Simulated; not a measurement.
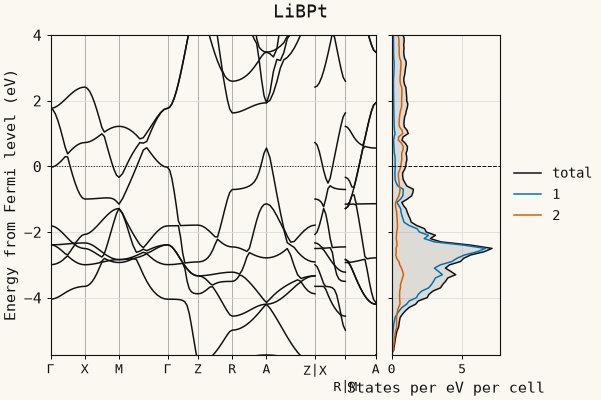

Band structure and density of states. Energies are counted from the Fermi level. The partial curves are projected on Löwdin-orthogonalised atomic shells.

System: LiBPt, space group P4/mmm (No. 123), 3 atoms in the cell; a = 3.56 Å, b = 3.56 Å, c = 4.01 Å, α = 90.00°, β = 90.00°, γ = 90.00°.

Computed with an electronic-structure code: DFT PBE, scalar-relativistic, plane waves, PAW, no spin polarisation, 14×14×12 k mesh, 420 eV cutoff, Gaussian smearing of 0.1 eV.

Question: Assign each number in the legend. The candidates: B, Pt.

Answer: 1 is Pt; 2 is B.

Question: Metal, semiconductor or insulator?

Answer: A metal: 2 bands cross the Fermi level along this path.

The structure is an invented one, so it need not be a known or stable phase. Spin-orbit coupling is left out, which matters for Pt.

Timing: the PBE single point behind this (3 atoms in its input) took 51 s on one thread of Intel Xeon 6975P-C (Granite Rapids), with a peak memory of 0.56 GiB. The host was shared with other jobs. The program was a development build.
